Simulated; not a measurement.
# Vibrational modes of Bi₂Pd

Urvantsevite (Bi₂Pd, space group I4/mmm, No. 139), with a = 3.362 Å and c = 12.983 Å. Drawn are three of the zone-centre modes. The arrows give direction and relative size of each atom's displacement. Modes computed with PBEsol by linear response (a plane-wave cutoff of 420 eV and 24 × 24 × 24 k-points).

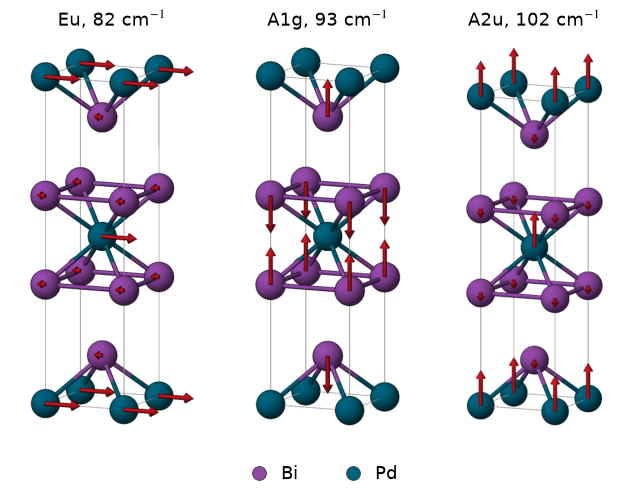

The Eu mode at 82 cm⁻¹ is twofold, so the motion can also point elsewhere; in it Pd has 80 % of the kinetic energy. The A1g mode at 93 cm⁻¹: only Bi atoms move. The A2u mode at 102 cm⁻¹: Pd has 80 % of the kinetic energy.

Measured cost: 67 min on 4 threads of Intel Xeon at 2.50GHz (Skylake/Cascade Lake), shared host (DFPT phonons, PBEsol, Bi2Pd, 3 atoms, k-mesh 24×24×24, cutoff 420 eV).
